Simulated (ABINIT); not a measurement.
# Electron bands of TiO₂

Anatase (TiO₂) (space group I4₁/amd, No. 141), a = 3.784 Å and c = 9.515 Å. These bands were calculated in ABINIT with the PBE functional (a plane-wave cutoff of 1034 eV). Dots are the computed points. Zero is the top of the valence band.

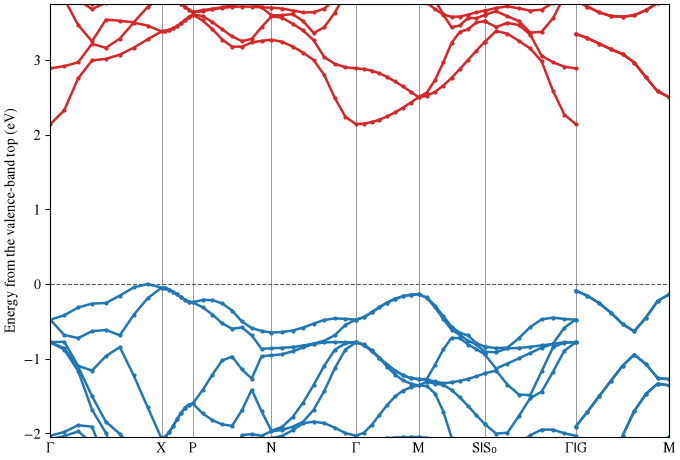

## Questions

1. Where on the path is the highest filled state?
2. Where is the bottom of the conduction band?
3. Is the gap on this path direct, and how large is it?

## Answers

1. Between X and Γ (about 13 % of the way from X).
2. At Γ.
3. Indirect, 2.14 eV; the smallest vertical gap is 2.49 eV.

PBE as a rule gives too small a gap, so the measured one is probably larger.

Measured cost of this study's runs, whether or not they are used above (ABINIT, PBE, TiO2, 6 atoms, cutoff 38 Ha), all on 8 MPI ranks of Arm Neoverse V2, shared host:

| run | k-mesh | wall time |
| --- | --- | --- |
| SCF | 8×8×8 | 1.9 min |
| bands | – | 90 s |

Each time is that of one step. Some steps read the files of earlier runs, which need not all be listed here.
